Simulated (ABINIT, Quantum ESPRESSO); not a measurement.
# Phonons of Au computed with ABINIT and Quantum ESPRESSO

Gold (Au) in the cubic space group Fm3̄m, with a = 4.155 Å. All runs use PBE.

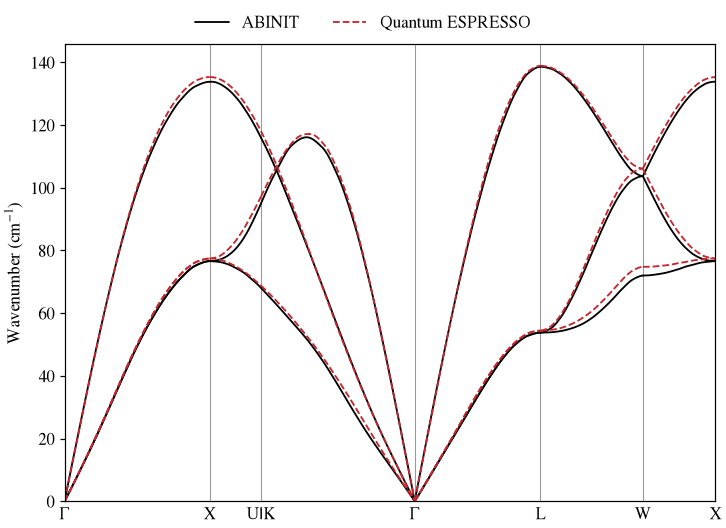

The largest difference at the labelled points that lie on all the meshes is 1.5 cm⁻¹, at X between ABINIT and Quantum ESPRESSO: 1.1 % of the highest frequency. The largest difference on the whole path is 4.2 cm⁻¹, between K and Γ, about 10 % of the way from K, where both curves are interpolated. Besides the program, at least the pseudopotentials, the smearing, the cutoffs, the k-point meshes and the mesh or supercell behind the force constants differ between the runs. At points that aren't on all the meshes interpolation adds differences of its own.

Wall times in the study that this comes from, which may hold more runs than are used here (PBE, Au, 1 atom), on shared hosts:

| program | run | k-mesh | cutoff | q-mesh | hardware | wall time |
| --- | --- | --- | --- | --- | --- | --- |
| Quantum ESPRESSO's ph.x | phonons by linear response | 16×16×16 | 40 Ry | 4×4×4 | 4 MPI ranks of Arm Neoverse V2 | 26 min |
| Quantum ESPRESSO's matdyn.x | phonon dispersion | 16×16×16 | 40 Ry | 4×4×4 | 1 thread of Arm Neoverse V2 | 0.48 s |

Each time is that of one step. Some steps read the files of earlier runs, which need not all be listed here.

[This study's Quantum ESPRESSO runs used version 7.5.]
